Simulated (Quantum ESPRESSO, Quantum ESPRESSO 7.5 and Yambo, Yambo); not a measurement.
## CdF2 (Fm-3m): one start, several treatments of the self-energy

How much does the gap of CdF2 (Fm-3m) depend on the approximation to the self-energy?

Program: Quantum ESPRESSO 7.5 and Yambo 5.3.0. Level of theory: PBE and many-body steps on it, plane waves. Results are calculated unless marked as measured.

## (1) Set-up

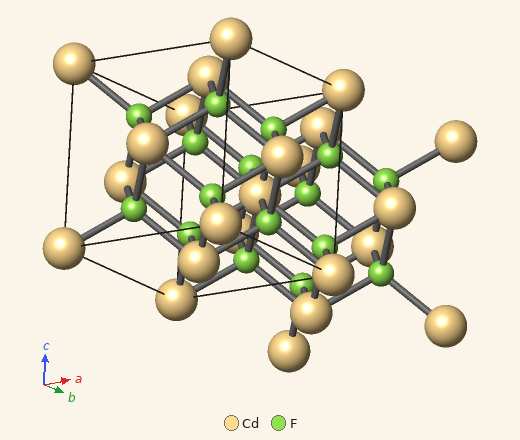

Start, viewed from a free direction; cadmium orange, fluorine green. 1×2×1 cells are drawn. This picture shows the conventional cell, with its axes. Some periodic images of atoms are drawn too.

Structure file:

```cif
data_structure
_symmetry_space_group_name_H-M 'Fm-3m'
_symmetry_Int_Tables_number 225
_cell_length_a 5.3880
_cell_length_b 5.3880
_cell_length_c 5.3880
_cell_angle_alpha 90.000
_cell_angle_beta 90.000
_cell_angle_gamma 90.000
_cell_volume 156.42
loop_
_atom_site_label
_atom_site_type_symbol
_atom_site_symmetry_multiplicity
_atom_site_Wyckoff_symbol
_atom_site_fract_x
_atom_site_fract_y
_atom_site_fract_z
_atom_site_occupancy
Cd1 Cd 4 a 0.00000 0.00000 0.00000 1
F1 F 8 c 0.25000 0.75000 0.75000 1
```

The cell and positions come from the Crystallography Open Database and are kept as given unless a step says otherwise.

## (2) Empty states on the mesh, 4×4×4 mesh, 478 bands

This step: Quantum ESPRESSO 7.5; DFT, PBE, plane waves, norm-conserving pseudopotentials.

The sums over transitions need many empty states on a uniform mesh; this step solves for them.

Contents of pw.in:

```
&control
  calculation = 'nscf'
  prefix = 'x'
  outdir = 'o'
  pseudo_dir = 'pseudo'
/
&system
  ibrav = 0
  nat = 3
  ntyp = 2
  ecutwfc = 94.0
  nbnd = 478
  force_symmorphic = .true.
/
&electrons
  conv_thr = 1e-9
  electron_maxstep = 80
  diago_full_acc = .true.
  diago_thr_init = 5e-6
/
ATOMIC_SPECIES
  Cd 112.41 Cd.upf
  F 18.998 F.upf
CELL_PARAMETERS angstrom
  0.0000000000 2.6940000000 2.6940000000
  2.6940000000 0.0000000000 2.6940000000
  2.6940000000 2.6940000000 -0.0000000000
ATOMIC_POSITIONS crystal
  Cd 0.0000000000 0.0000000000 0.0000000000
  F 0.2500000000 0.2500000000 0.2500000000
  F 0.7500000000 0.7500000000 0.7500000000
K_POINTS automatic
  4 4 4 0 0 0
```

Launch:

```console
> OMP_NUM_THREADS=1 mpirun -n 4 pw.x -nk 4 -in pw.in > pw.out
```

Output:

```text
Program PWSCF v.7.5 starts

     This program is part of the open-source Quantum ESPRESSO suite
     for quantum simulation of materials; please cite
         "P. Giannozzi et al., J. Phys.:Condens. Matter 21 395502 (2009);
         "P. Giannozzi et al., J. Phys.:Condens. Matter 29 465901 (2017);
         "P. Giannozzi et al., J. Chem. Phys. 152 154105 (2020);
     in publications or presentations arising from this work. More details at

     Atomic positions and unit cell read from directory:
     o/x.save/

     Message from routine setup:
[...]
77.7756  78.0206  79.5497  79.5497  79.7154  79.7154  80.7871  80.7871
     [... 48 further rows ...]
   291.4416 292.3405 292.6191 292.6191 293.1318 295.0307 295.0307 296.3639
   296.3639 296.7682 298.8677 299.4142 299.4142 300.0088

          k = 0.3536 0.0000 0.0000 (  4064 PWs)   bands (ev):

     [... further k-points ...]

     highest occupied, lowest unoccupied level (ev):     6.5299    9.6539

     XML data file, pseudopotentials, collected wavefunctions

=------------------------------------------------------------------------------=
   JOB DONE.
=------------------------------------------------------------------------------=
```

It took 50 s on 4 MPI ranks of Intel Xeon 6975P-C (Granite Rapids), shared host; peak memory 0.99 GiB.

Numbers from this step:

```
gap                                                           : 3.124 eV
k of the valence top                                          : 0.25, -0.5, -0.25
k of the conduction bottom                                    : 0, 0, 0
least direct gap                                              : 3.619 eV
k points computed                                             : 8
lowest point of the top converged band, above the valence top : 290.2509 eV
```

On this mesh the gap is 3.124 eV.

The density comes from a self-consistent run that is not shown.

## (3) Conversion and set-up

This step: Yambo 5.3.0; conversion and set-up on PBE, plane waves, norm-conserving pseudopotentials.

The states are converted to the many-body program's format and the q mesh is built.

Launch:

```console
> (cd o/x.save; p2y > p2y.log; mv SAVE ../..); yambo > setup.log
```

Output:

```text
 Yambo, version 5.3.0

 [02] CORE Variables Setup
 =========================

  [02.01] Unit cells
  ==================

  Cell kind             :  FCC
  Atoms in the cell     :  Cd  F
  number of Cd atoms    :  1
  number of F  atoms    :  2

  List of atomic masses
  Mass of Cd    :  112.4100
  Mass of F     :  18.99800

  List of atomic coordinates    : [cc]
  Cd1       :  0.000000  0.000000  0.000000  order 1
  F1       :  2.545461  2.545461  2.545461  order 2
  F2       :  7.636383  7.636383  7.636383  order 3

  Alat factors          :  5.090922  5.090922  5.090922 [a.u.]
[...]
==========================================

 IBZ Q-points                                      :   8
 BZ  Q-points                                      :   64

 K/Q-points units:
 rlu = crystal or reduced units; cc = cartesian coordinates; iku = interal k-units

 Q [1]          [rlu]:  0.000000  0.000000  0.000000
 Q [2]          [rlu]:  0.14198E-16 -0.27435E-16  0.25000
 Q [3]          [rlu]: -0.28396E-16  0.54870E-16 -0.50000
[...]
Q [7]          [rlu]: -0.13177E-16 -0.50000     -0.50000
 Q [8]          [rlu]:  0.250000 -0.500000 -0.250000

  [03.01] X indexes
  =================

   [03.01.01] Sigma indexes
   ========================

 [06] Game Over & Game summary
```

## (4) G0W0, Godby-Needs plasmon pole

Now the one-shot GW correction: screening in the RPA, then the self-energy of the levels asked for.

This step: G0W0 on PBE, plane waves, norm-conserving pseudopotentials.

Contents of gw2.in:

```
HF_and_locXC
gw0
dyson
ppa
em1d
rim_cut
RandQpts= 1000000
RandGvec= 1 RL
EXXRLvcs= 94 Ry
VXCRLvcs= 376 Ry
Chimod= "HARTREE"
% BndsRnXp
 1 | 205 |
%
NGsBlkXp= 17 Ry
% LongDrXp
 1 | 1 | 1 |
%
% GbndRnge
 1 | 205 |
%
DysSolver= "n"
ExtendOut
PPAPntXp= 27.21138 eV
% QPkrange
 8 | 8 | 16 | 19 |
 1 | 1 | 16 | 19 |
%
```

Launch:

```console
> OMP_NUM_THREADS=1 mpirun -n 4 yambo -F gw2.in -J gw2 -C gw2 > gw2.log
```

Output:

```text
 Yambo, version 5.3.0

 [02] CORE Variables Setup
 =========================

  [... cell, symmetries and grids as in the set-up ...]

  [02.05] Energies & Occupations
  ==============================

  [X] === General ===
  [X] Electronic Temperature                        :  0.000000  0.000000 [eV K]
  [X] Bosonic    Temperature                        :  0.000000  0.000000 [eV K]
  [X] Finite Temperature mode                       : no
  [X] El. density                                   :  0.86947E+24 [cm-3]
  [X] Fermi Level                                   :  6.529887 [eV]

  [X] === Gaps and Widths ===
  [X] Conduction Band Min                           :  3.123994 [eV]
  [X] Valence Band Max                              :  0.000000 [eV]
  [X] Filled Bands                                  :  17
  [X] Empty Bands                                   :    18   478
  [X] Direct Gap                                    :  3.619366 [eV]
  [X] Direct Gap localized at k                     :  1
  [X] Indirect Gap                                  :  3.123994 [eV]
  [X] Indirect Gap between kpts                     :   8   1
  [X] Last valence band width                       :  0.495373 [eV]
  [X] 1st conduction band width                     :  4.976967 [eV]

 [03] Transferred momenta grid and indexing
 ==========================================

 IBZ Q-points                                      :   8
 BZ  Q-points                                      :   64

 K/Q-points units:
 rlu = crystal or reduced units; cc = cartesian coordinates; iku = interal k-units

 Q [1]          [rlu]:  0.000000  0.000000  0.000000
 Q [2]          [rlu]:  0.14198E-16 -0.27435E-16  0.25000
 Q [3]          [rlu]: -0.28396E-16  0.54870E-16 -0.50000
 Q [4]          [rlu]:  0.65886E-17  0.25000      0.25000
 Q [5]          [rlu]: -0.68688E-17  0.25000      0.50000
 Q [6]          [rlu]:  0.27115E-16  0.25000     -0.25000
 Q [7]          [rlu]: -0.13177E-16 -0.50000     -0.50000
 Q [8]          [rlu]:  0.250000 -0.500000 -0.250000

 [04] Coloumb potential Random Integration (RIM)
 ===============================================

  [04.01] RIM initialization
  ==========================

  * Diagonal components only detected *

  8 x (sBL volume)        :  0.117498 [a.u.]
  sBZ random points       :  1000000
  Points outside the sBZ  :   7999624
  RL volume               :  0.939984 [a.u.]
  Integrated volume       :  0.940028 [a.u.]

  [04.02] RIM integrals
  =====================

  Gamma point sphere radius             :  0.088844 [a.u.]
  Points outside the sphere             :   799635
  [Int_sBZ(q=0) 1/q^2]*(Vol_sBZ)^(-1/3) =:  7.763403
                                 should be <:  7.795600

  Summary of Coulomb integrals for non-metallic bands |Q|[au] RIM/Bare

  Q [1] 0.100000E-4 0.995870 * Q [2] 0.267211 1.065611
  Q [4] 0.308548 1.063726 * Q [6] 0.436353 1.025826
  Q [5] 0.511670 1.019349 * Q [3] 0.534422 1.016307
  Q [7] 0.617097 1.012926 * Q [8] 0.689935 1.009939

 [WARNING] [Xp] User bands 1-205 break level degeneracy

 [05] Dipoles
 ============

  [05.01] Setup: observables and procedures
  =========================================

 [06] Dynamic Dielectric Matrix (PPA)
 ====================================

 [WR./gw2//ndb.pp]---------------------------------------------------------------
  Brillouin Zone Q/K grids (IBZ/BZ)                :    8   64    8   64
  RL vectors                                       :   4957 [WF]
  Coulomb cutoff potential                         : none
  Electronic Temperature                           :  0.000000 [K]
  Bosonic    Temperature                           :  0.000000 [K]
  PPA    diel. fun.  energies                      : Perdew, Burke & Ernzerhof(X)+Perdew, Burke & Ernzerhof(C)
  wavefunctions                                    : Perdew, Burke & Ernzerhof(X)+Perdew, Burke & Ernzerhof(C)
  Global Gauge                                     : length
  X matrix size                                    :   339
  X band range                                     :    1  205
  X e/h energy range                               : -1.000000 -1.000000 [eV]
  X Time ordering                                  : R
  X Hxc Kernel                                     : HARTREE
  X Drude frequency                                :  0.000000  0.000000
  X poles                                          :  100.0000 [o/o]
  RL vectors in the sum                            :   4957
  [r,Vnl] included                                 : yes
  Field direction                                  :  0.577350E-5  0.577350E-5  0.577350E-5
  BZ energy Double Grid                            : no
  BZ energy DbGd points                            : 0
  BZ Q point size factor                           : -1.000000
  X Optical Averaged directions                    : none

 [07] Local Exchange-Correlation + Non-Local Fock
 ================================================

 [VXC] Plane waves :   32647
 [EXS] Plane waves :   4111

 QP @ state[ 1 ] K range:  1  1
 QP @ state[ 1 ] b range:  16  19
 QP @ state[ 2 ] K range:   8   8
 QP @ state[ 2 ] b range:  16  19

 [xc] Functional : Perdew, Burke & Ernzerhof(X)+Perdew, Burke & Ernzerhof(C)
 [xc] LIBXC used to calculate xc functional
  PP Number of Atomic Species                      :  2
  NLCC RL compoments                               :   32647
  PP Number of Atomic Species                      :  2
  NLCC RL compoments                               :   32647

 [xc] E_xc :  -24.65860 [Ha]
      E_xc :  -49.31721 [Ry]

  Local XC kind (lXC) : Perdew, Burke & Ernzerhof(X)+Perdew, Burke & Ernzerhof(C)
  Non-Local XC kind (nlXC) : Hartree-Fock

  Corrections @ K [1] :  [eV]
 <16|nlXC|16> = -32.28243  0.83992E-17 <16|lXC|16> = -24.99306  0.000000
 <17|nlXC|17> = -32.28237 -0.16456E-16 <17|lXC|17> = -24.99306  0.000000
 <18|nlXC|18> = -7.990550  0.16803E-17 <18|lXC|18> = -12.40280  0.000000
 <19|nlXC|19> = -4.689356 -0.82543E-18 <19|lXC|19> = -10.20232  0.94408E-16

  Corrections @ K [8] :  [eV]
 <16|nlXC|16> = -30.52773  0.14086E-16 <16|lXC|16> = -23.13818  0.18882E-15
 <17|nlXC|17> = -31.53442  0.92918E-17 <17|lXC|17> = -24.39237 -0.11801E-16
 <18|nlXC|18> = -10.76329  0.19865E-17 <18|lXC|18> = -16.75171  0.000000
 <19|nlXC|19> = -6.368119 -0.64711E-18 <19|lXC|19> = -10.95815  0.94408E-16

  [07.01] Hartree-Fock occupations report
  =======================================

  [Hartree-Fock] === General ===
  [Hartree-Fock] Electronic Temperature             :  0.000000  0.000000 [eV K]
  [Hartree-Fock] Bosonic    Temperature             :  0.000000  0.000000 [eV K]
  [Hartree-Fock] Finite Temperature mode            : no
  [Hartree-Fock] El. density                        :  0.86947E+24 [cm-3]
  [Hartree-Fock] Fermi Level                        :  6.529887 [eV]

  [Hartree-Fock] === Gaps and Widths ===
  [Hartree-Fock] Conduction Band Min                :  4.990525 [eV]
  [Hartree-Fock] Valence Band Max                   : -0.088828 [eV]
  [Hartree-Fock] Filled Bands                       :  17
  [Hartree-Fock] Empty Bands                        :    18   478
  [Hartree-Fock] Direct Gap                         :  5.439230 [eV]
  [Hartree-Fock] Direct Gap localized at k          :  2
  [Hartree-Fock] Indirect Gap                       :  5.079353 [eV]
  [Hartree-Fock] Indirect Gap between kpts          :   7   2
  [Hartree-Fock] Last valence band width            :  7.695860 [eV]
  [Hartree-Fock] 1st conduction band width          :  9.098857 [eV]

 [08] Dyson equation: Newton solver
 ==================================

  [08.01] G0W0 (W PPA)
  ====================

  [  GW  ] Bands range     :    1  205
  [GW/PPA] G damping       :  0.100000 [eV]

  QP @ state[ 1 ] K range:  1  1
  QP @ state[ 1 ] b range:  16  19
  QP @ state[ 2 ] K range:   8   8
  QP @ state[ 2 ] b range:  16  19

   Sc/G bands                                       :    1  205
   Sc/G damping                                     :  0.100000 ev
   Sc bands terminator                              : no
   Sx RL components                                 :   4111

   QP @ state[ 1 ] K range                          :  1  1
   QP @ state[ 1 ] b range                          :  16  19
   QP @ state[ 2 ] K range                          :   8   8
   QP @ state[ 2 ] b range                          :  16  19
   GF energies kind                                 : Perdew, Burke & Ernzerhof(X)+Perdew, Burke & Ernzerhof(C)
   GF WF`s kind                                     : Perdew, Burke & Ernzerhof(X)+Perdew, Burke & Ernzerhof(C)
   Xs energies kind                                 : Perdew, Burke & Ernzerhof(X)+Perdew, Burke & Ernzerhof(C)
   Xs WF`s kind                                     : Perdew, Burke & Ernzerhof(X)+Perdew, Burke & Ernzerhof(C)

 [11] Game Over & Game summary
```

This step gave:

```
G0W0 gap on the points computed              : 5.394 eV
starting gap on the mesh                     : 3.124 eV
k of the valence top                         : 0.25, -0.5, -0.25
k of the conduction bottom                   : 0, 0, 0
least direct G0W0 gap on the computed points : 6.155 eV
Z at the valence top                         : 0.7943
Z at the conduction bottom                   : 0.8686
```

The gap on the mesh goes from 3.12 eV to 5.39 eV, a correction of +2.27 eV.

[end of part 1 of 2]

[Paths, hosts, dates, memory and timing lines, banners, echoed tables and standing remarks are left out of the program output.]

[Logs are printed without paths, hosts, clocks, repeated set-up lines and the standing remarks that a program may print on its own settings, such as how far it seeks lower states.]

[Runs of the session that timed out or met a known fault of the program may be left out.]

[Hosts, paths, dates, database ids (printed as entryN), source tags and the programs' standing remarks are cut or masked in the printed files.]
